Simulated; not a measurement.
# Charge state +1 of B_i (void) in SiC (F-43m), part 2 of 2

Wanted: the geometry of B_i (void) at charge +1 in SiC (F-43m), and the states that it brings. We take a cell of 54 host atoms with 1 B put in.

Plane-wave PAW DFT, r2SCAN; relaxation and single points of a defect supercell at fixed charge in a uniform background.

So far: Starting point; Relaxation, r2SCAN.

### 2. Relaxation, r2SCAN (continued)

Level of this step: plane-wave PAW DFT, r2SCAN; relaxation of all atoms of a defect supercell at fixed charge in a uniform background; PAW set soft_1.

Step by step:

| step | energy less that of the first step (eV) | largest force component (eV/Å) |
| --- | --- | --- |
| 1 | 0.0000 | 3.3576 |
| 2 | -2.2045 | 1.9503 |
| 3 | -2.9681 | 1.1839 |
| 4 | -3.3779 | 1.6635 |
| 5 | -3.8690 | 1.1845 |
| 6 | -4.3071 | 0.7221 |
| 7 | -4.6071 | 0.5769 |
| 8 | -4.7850 | 0.4707 |
| 9 | -4.7972 | 0.2805 |
| 10 | -4.9462 | 1.0811 |
| 11 | -5.0555 | 1.1088 |
| 12 | -5.2445 | 0.5645 |
| 13 | -5.3236 | 0.2179 |
| 14 | -5.3309 | 0.0620 |
| 15 | -5.3312 | 0.0207 |
| 16 | -5.3313 | 0.0030 |

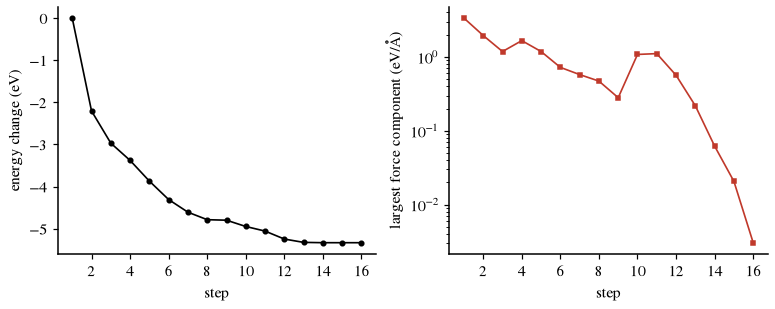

Energy and largest force along the relaxation.

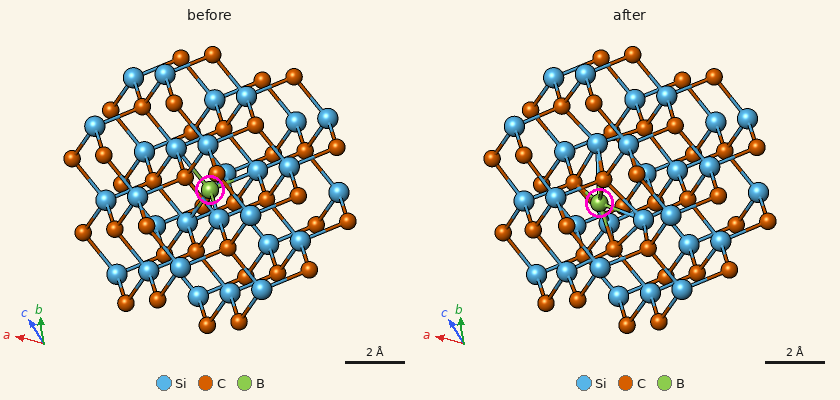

Before and after: the atoms that start within 5 Å of the centre. B55, which moves most, is ringed if it is among them.

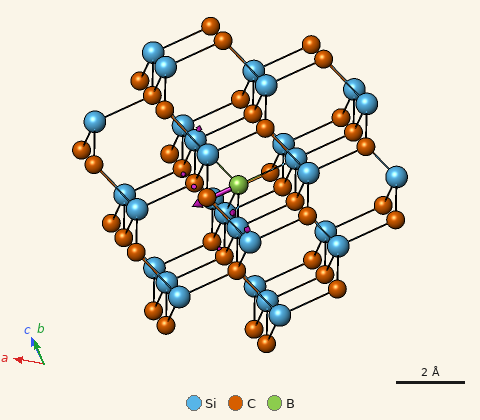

Displacements in the relaxation from the typed sites near the centre, exaggerated, the mean shift taken out; the longest in the cell stands for 1.20 Å.

The atoms that moved most (Å, from the sites as typed, ahead of the random displacement, the mean shift of all atoms taken out):

| atom | dx | dy | dz | length |
| --- | --- | --- | --- | --- |
| B55 | -0.696 | 0.689 | 0.689 | 1.197 |
| Si19 | 0.015 | -0.010 | -0.190 | 0.190 |
| Si29 | 0.015 | -0.190 | -0.010 | 0.190 |
| Si25 | 0.182 | -0.012 | -0.012 | 0.183 |
| C30 | -0.058 | 0.060 | -0.083 | 0.118 |
| C20 | -0.059 | -0.083 | 0.060 | 0.118 |
| C24 | 0.079 | 0.056 | 0.056 | 0.112 |
| C12 | 0.028 | -0.048 | -0.027 | 0.062 |

The largest force component ends at 0.0030 eV/Å, within the tolerance of 0.02 eV/Å. The energy fell by 5.33 eV, counted from the randomly displaced start.

Neighbours of B55 at the end:

```
atom  distance (Å)
 C24         1.665
 C30         1.667
 C20         1.667
Si29         2.042
Si19         2.042
Si25         2.042
 C42         2.616
Si41         2.673
Si47         2.676
Si37         2.676
```

Among the atoms that came to bonding distance: C20–B55 1.67 Å (from 2.18); C24–B55 1.67 Å (from 2.18); C30–B55 1.67 Å (from 2.18).

### 3. Single point on the relaxed structure

This run also reports how far each state near the gap is spread, and the spin density at the nuclei.

The input, qp1_M2.point/input.yaml:

```yaml
crystal:
  checkpoint: "../qp1_M2.relax.run"
  host: checkpoint
total_charge: 1
basis:
  ecutwfc: 500
  xc_grid: 2
hamiltonian:
  xc: r2scan
  pseudopotentials: { kind: paw, paw: { folder: soft_1 } }
kpoints:
  mp_grid: { grid: [2, 2, 2], shift: [0.5, 0.5, 0.5] }
magnetization:
  spin_polarized: true
  initial_magnetization: 2
  spin_locking: { lock_magnetization: hard }
scf:
  occupations: { method: fixed }
  max_iter: 60
output:
  forces: true
  eigenvalues: true
  charged_corrections:
    epsilon: 7.06
    static_epsilon: 10.43
    defect_position: [0.25, 0.25, 0.916667]
  eigenstates: { localisation: true }
  populations: true
  efg: {}
  band_densities: [{ bands: [v1, v1] }, { bands: [c1, c1] }]
  write_density: true
  write_potential: true
  volumetric_format: npy
  elf: true
checkpoint:
  read: "../qp1_M2.relax.run"
  write: "../qp1_M2.point.run"
  compress: false
  write_wavefunctions: false
  write_every: 100000
```

The run is started by

```bash
> dft run input.yaml --threads 4 --pin off --max-ram 7536MiB --backend cpu --events-out ev --progress --plain --runs-dir out
```

Numbers of over 12 decimals in the logs are rounded to 6 here.

What it wrote:

```text
[...]
Warning: at least one further symmetry operation maps every atom of the structure, as the run holds it, onto an atom to within 2.46e-5 (fractional), and is not used: no operation is sought that the atoms, as the run holds them, miss by more than 2.00e-5, [...]
[...]
crystal.checkpoint: the structure is that of <dir>, a `relax` run, at its step 16: its result, under r2scan at a charge of 1 e; 55 atoms read, 0 with a starting moment; crystal.structure_sha256 for this input is
[...]
Crystal: 55 atoms, lattice volume = 558.142 Å³
Basis set: ecut = 500 eV, 14163 PW (Γ), exchange–correlation on 144×144×144 points (8 copies of the dense FFT grid, shifted against one another)
Bands: 165, of which v1, the nominal top of the filled ones, is band 109 counted from 1 (108 counted from 0)
Symmetry: 1 space group operations
[...]
k-points: 4 of 8 (time reversal used)
[...]
Stability of the state it starts from, as read at its close in the collinear treatment: not read, because the mixer in use, unlike msr1, does not test its closes by its own steps (another_mixer); its run was given moments
Starting moments: Σ|m| = 2 μB on 55 of 55 sites; this step starts from the density that it was given
[...]
SCF iter   1: F=—  HF=-24226.871447 eV  |F-HF|=—  |Δ(HF+E_count)|=         —  Δρ=3.84e-7 (↑3.79e-7 ↓3.84e-7)  dr2=2.49e-9  dr2_τ=1.07e-11  dr2_m=4.95e-12  M=2.000 μB ∫|m|=2.096 μB  β_m=1.20  ethr=3.70e-12  ⟨swp⟩=3.5  Hψ=3088  notcnv=0
[...]
SCF iter   2: F=-24226.871447 eV  HF=-24226.871447 eV  |F-HF|=5.86e-10  |Δ(HF+E_count)|=  4.62e-10  Δρ=2.89e-7 (↑2.87e-7 ↓2.89e-7)  dr2=1.39e-9  dr2_τ=6.07e-12  dr2_m=1.75e-12  M=2.000 μB ∫|m|=2.096 μB  ethr=1.14e-12  ⟨swp⟩=6.5  Hψ=5487  notcnv=0
SCF 1 converged in 2 iterations: F = -24226.871447 eV  dr2 = 1.39e-9
[...]
this state was not tested for a lower state beside it, because the mixer in use, unlike msr1, does not test its closes by its own steps (another_mixer; see scf.mixing.algorithm and scf.lower_state_search)
SCF converged after 2 iterations
Magnetization: 2.0000 μB (110.0000 up, 108.0000 down)
Absolute magnetization: 2.0995 μB (∫|ρ↑−ρ↓|, with the PAW one-centre terms)
[...]
Per-site moments (μB) at R_I (Å): [(0.00504906, 0.774054), (0.00767663, 0.753684), (0.00477646, 0.774194), [... 52 left out ...]
Free energy (F): -24226.871447 eV
[...]
Internal energy: -24226.871447 eV  (E = F + TS)
E sigma→0 (E₀):  -24226.871447 eV
Fermi energy:    11.753328 (↑ 11.996348, ↓ 9.372807) eV
[...]
--- Forces (eV/Å), atoms counted from 1 ---
  atom   1  Si     0.00136310     0.00005552     0.00054159
  atom   2  C      0.00010220    -0.00021633    -0.00069445
  [... 4 atoms left out ...]
  atom   7  Si    -0.00094155     0.00045957    -0.00104914
  atom   8  C      0.00098577    -0.00081417     0.00042722
  [... 10 atoms left out ...]
  atom  19  Si    -0.00063523    -0.00179566     0.00313964
  atom  20  C      0.00181894    -0.00039163     0.00018434
  [... 3 atoms left out ...]
  atom  24  C      0.00103592     0.00106284    -0.00114264
  atom  25  Si    -0.00298946     0.00020787    -0.00143916
  [... 3 atoms left out ...]
  atom  29  Si     0.00086990     0.00146279    -0.00062936
  atom  30  C      0.00099713    -0.00119185     0.00134337
  [... 24 atoms left out ...]
  atom  55  B     -0.00083190     0.00305905     0.00173420
  max |Σ_I F_I| component: 5.03e-3 eV/Å
--- PAW observables at the nuclei: V_zz in 10²¹ V/m², potentials from the cell's mean, atoms counted from 1 ---
  [... 2 lines on atoms farther from the defect left out ...]
  atom   2  C  V_zz =    -0.286978   η = 0.8301   by run symmetry: allowed
            electrostatic potential = -418.748647 V   contact ρ = 865.540484 e/Å³   contact ρ_s (e/Å³): all electrons +0.139710, valence +0.137626
  [... 8 lines on atoms farther from the defect left out ...]
  atom   7  Si V_zz =    -0.155896   η = 0.2148   by run symmetry: allowed
[...]
atom   8  C  V_zz =    +0.294191   η = 0.8597   by run symmetry: allowed
[...]
atom  19  Si V_zz =    -5.355172   η = 0.6392   by run symmetry: allowed
[...]
atom  20  C  V_zz =    +1.282539   η = 0.3385   by run symmetry: allowed
[...]
atom  24  C  V_zz =    +1.262081   η = 0.3589   by run symmetry: allowed
[...]
atom  25  Si V_zz =    -5.188702   η = 0.6571   by run symmetry: allowed
[...]
atom  29  Si V_zz =    -5.353579   η = 0.6394   by run symmetry: allowed
[...]
atom  30  C  V_zz =    +1.282745   η = 0.3381   by run symmetry: allowed
[...]
atom  55  B  V_zz =    -1.069051   η = 0.0310   by run symmetry: allowed
[...]
--- Charged-cell corrections in eV (Makov–Payne, q = +1.000 e, ε = 7.060 of the electrons, 10.430 with the ions) ---
[...]
E_corr1          = +0.357746  (monopole, q²α_M/2εL)
  F Makov-Payne    = n/a  (the rows are of the electrons' constant alone; dft place-levels tells what screens the charge)
[...]
--- Band table (eV; the first three rows and the last of 8) ---
[...]
[... further k-points left out ...]
--- Löwdin populations: 55 sites ---
  site symbol       q [e]    m [muB]
     0     Si      2.9337     0.0241
     1      C      4.9702     0.0144
  [... 4 atoms left out ...]
     6     Si      2.9218     0.0266
     7      C      4.9703     0.0150
  [... 10 atoms left out ...]
    18     Si      2.8378     0.0482
    19      C      4.8088     0.0350
  [... 3 atoms left out ...]
    23      C      4.8088     0.0371
    24     Si      2.8315     0.0344
  [... 3 atoms left out ...]
    28     Si      2.8378     0.0482
    29      C      4.8088     0.0350
  [... 24 atoms left out ...]
    54      B      3.1030     0.5995
  spilling = 0.010879 (of n_electrons = 218.000000)
--- Band densities, each state counted as filled ---
  window                                       electrons  max residual (eV)  cut levels
  bands: [v1, v1]                    1.000000 + 1.000000             7.7e-6           0
  bands: [c1, c1]                    1.000000 + 1.000000             7.1e-6           0
```

Wall time 62 s (4 threads of Arm Neoverse V1, shared host); peak memory 2.7 GiB.

From eigenstates.tsv, first k-point; energies on the run's zero. The participation number counts the atoms that a state is spread over, of 55; bands count from 0.

| spin | band | energy (eV) | occupation | participation | largest share on | share |
| --- | --- | --- | --- | --- | --- | --- |
| down | 102 | 8.645 | 1.00 | 36.1 | C10 | 0.05 |
| down | 103 | 8.738 | 1.00 | 36.0 | C52 | 0.06 |
| down | 104 | 8.813 | 1.00 | 41.6 | C16 | 0.04 |
| down | 105 | 8.831 | 1.00 | 39.8 | C52 | 0.04 |
| down | 106 | 9.325 | 1.00 | 36.3 | C52 | 0.06 |
| down | 107 | 9.373 | 1.00 | 36.7 | C52 | 0.05 |
| down | 108 | 11.736 | 0.00 | 14.7 | B55 | 0.22 |
| down | 109 | 12.268 | 0.00 | 40.9 | Si21 | 0.05 |
| down | 110 | 12.277 | 0.00 | 48.7 | Si25 | 0.04 |
| down | 111 | 12.618 | 0.00 | 41.2 | B55 | 0.07 |
| down | 112 | 12.961 | 0.00 | 44.9 | B55 | 0.05 |
| up | 104 | 8.777 | 1.00 | 40.3 | C16 | 0.05 |
| up | 105 | 8.816 | 1.00 | 40.0 | C52 | 0.04 |
| up | 106 | 9.262 | 1.00 | 33.4 | C52 | 0.07 |
| up | 107 | 9.356 | 1.00 | 36.6 | C52 | 0.05 |
| up | 108 | 10.534 | 1.00 | 9.3 | B55 | 0.29 |
| up | 109 | 11.996 | 1.00 | 29.5 | Si21 | 0.08 |
| up | 110 | 12.146 | 0.00 | 48.3 | Si25 | 0.04 |
| up | 111 | 12.370 | 0.00 | 45.2 | B55 | 0.05 |
| up | 112 | 12.725 | 0.00 | 46.7 | B55 | 0.05 |
| up | 113 | 12.954 | 0.00 | 49.2 | Si25 | 0.04 |
| up | 114 | 13.069 | 0.00 | 47.6 | Si23 | 0.05 |

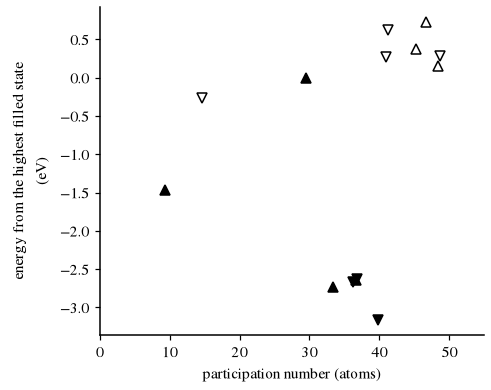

States next to the filling edge at the first k-point: energy against spread. Filled marks are occupied, open marks empty; triangles up and down are the spins.

Under r2SCAN at the first k-point of a 2×2×2 shifted mesh, the highest filled state is spin up, spread over 30 of 55 atoms, and the lowest empty one, 0.26 eV below it, is spin down, spread over 15 of 55 atoms.

Valence electrons by atom (Löwdin), nearest atoms first, with the excess over far atoms of the same element, which can also hold differences between inequivalent host sites (the log counts sites from 0):

```
atom  distance from the centre (Å)  electrons  excess
 B55                          1.19      3.103       -
 Si7                          1.90      2.922  -0.012
Si25                          1.98      2.832  -0.103
Si19                          1.98      2.838  -0.096
Si29                          1.99      2.838  -0.096
 C20                          2.09      4.809  -0.155
 C30                          2.10      4.809  -0.155
 C24                          2.10      4.809  -0.155
```

The largest moments in the atoms' spheres: B55 0.21, C24 0.02, C20 0.02, C30 0.02, Si47 0.01, Si37 0.01 μB.

Contact couplings A = (2/3) μ0 ge μB gN μN ρs / (2S h), for each element's most abundant magnetic isotope:

```csv
atom,isotope,distance from the centre (Å),contact spin density (e/Å³),A (MHz)
B55,11B,1.19,0.758,80.5
Si47,29Si,3.65,0.572,-37.6
Si37,29Si,3.65,0.571,-37.6
Si41,29Si,3.65,0.462,-30.4
C30,13C,2.10,0.347,28.9
C20,13C,2.09,0.347,28.9
Si35,29Si,3.62,0.411,-27.1
Si21,29Si,3.61,0.411,-27.1
C24,13C,2.10,0.270,22.5
C26,13C,3.80,0.226,18.8
```

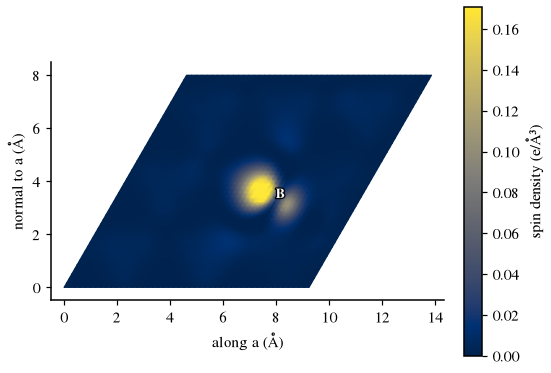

Spin density in the ac plane at fractional y = 0.250, through the centre, with atoms of B within 0.45 Å of it.

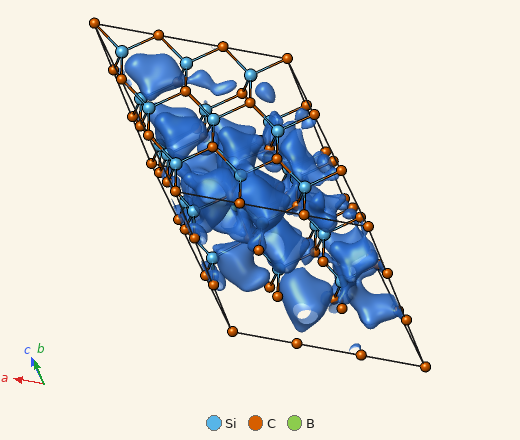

Surface of spin density = 0.004 e/Å³, which holds about 70 % of the integral of its size. Bonds to atoms that aren't drawn are left out.

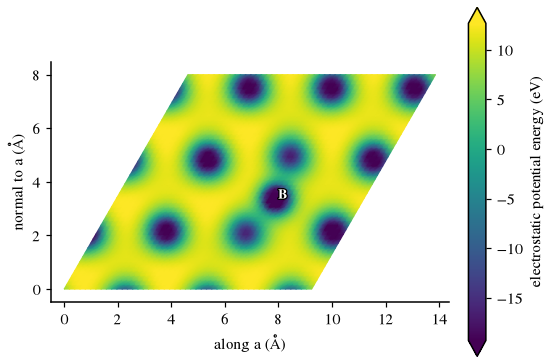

Electrostatic potential energy in the ac plane at fractional y = 0.250, through the centre, with atoms of B within 0.45 Å of it. With pseudopotentials it is smooth inside the atoms' cores, unlike the true potential.

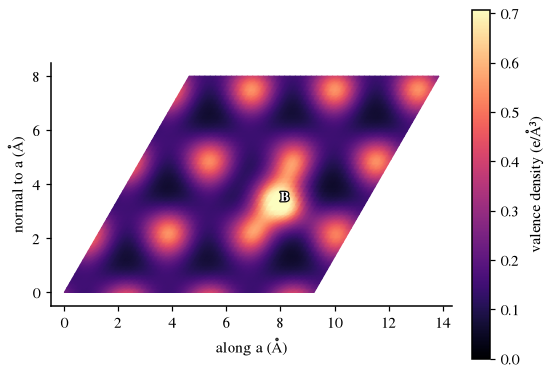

Valence density in the ac plane at fractional y = 0.250, through the centre, with atoms of B within 0.45 Å of it. It is the smooth field of the valence electrons, not physical close to the nuclei.

From the caveats of place-levels on the r2SCAN run of this state at a 2×2×2 shifted mesh, each cut to its opening words:

- charge +1 (2 μB): it parts from the run at its places by a charge that spreads by about 1.9 Å along one vector (1.3 Å or more is wide), by the spins about the atoms, where the [...]
- charge +1 (2 μB): its alignment with the host at atomic sites is doubtful: the mean over the far sites moves by -0.0520 eV from their farther parts to their nearer, more than [...]
- charge +1 (2 μB): the far atoms show a dipole or second moment of the defect's charge, for which the correction takes or leaves out 0.349 eV: further moments aren't read, and [...]
- charge +1 (2 μB): its displacements don't fall off away from the defect: farther atoms stand 0.014 Å off the host's places
- charge +1 (2 μB): its moments are held at its close (magnetization.spin_locking), by a field of 0.182 eV a Bohr magneton, and its energy and levels are of the state that this [...]
- charge +1 (2 μB): flagged: stability check not made

### 4. Outcome

| Property | Result |
| --- | --- |
| charge | +1 |
| total moment | 2.00 μB, locked in the input |
| energy over the lowest state of this charge, uncorrected | 0.53 eV |
| energy gained in the first finished relaxation of this state as set up | 5.33 eV, from the start as set up |
| largest displacement from the places given at the start | 1.20 Å |
| neighbours of B55 | C 1.67, C 1.67, C 1.67, Si 2.04, Si 2.04, Si 2.04 Å |
| highest filled state at the first k-point | spin up, spread over 30 of 55 atoms |
| lowest empty state at the first k-point | 0.26 eV below it, spin down, spread over 15 of 55 atoms |

What this shows: At charge +1 the cell relaxes by 5.33 eV from its start (a figure that depends in part on that start) in its first finished relaxation; after the last one (r2SCAN) atoms stand up to 1.20 Å from the places given at the start; at the first k-point the highest filled state is spread over 30 of 55 atoms and the lowest empty one lies 0.26 eV below it. place-levels (r2SCAN) holds charge +1 at 0 μB (lowest) and 2 μB (0.57 eV over the lowest), and puts (+2/+1) at -0.48 eV and (+1/0) at 1.71 eV (with band filling) above the valence top, with a gap of 1.71 eV. Another run of this charge, with another spin or start, lies 0.53 eV lower under r2SCAN at a 2×2×2 shifted mesh, so this is not the ground state. The energy fell by 5.331 eV from the randomly displaced start; against the sites as typed, B55 ends farthest off, by 1.20 Å, once the mean shift is taken out. B55 ends 1.19 Å from where it was put, so the defect's name tells the start alone. Under r2SCAN the spin or a carrier reads as spread out; as far as it is, those hyperfine couplings shrink as the cell grows and aren't those of a centre alone. Limits: r2SCAN makes the gap too small and tends to spread out bound carriers.

[Logs are printed without paths, hosts, clocks, repeated set-up lines and the standing remarks that a program may print on its own settings, such as how far it seeks lower states.]

[Hosts, paths, dates, database ids (printed as entryN), source tags and the programs' standing remarks are cut or masked in the printed files.]

[A defect's name tells the site on which it was built; relaxed atoms can leave that site.]

[For some hosts the program warned that the k-mesh of the response run may be too coarse for force constants and the static dielectric constant; such warnings are not shown here.]
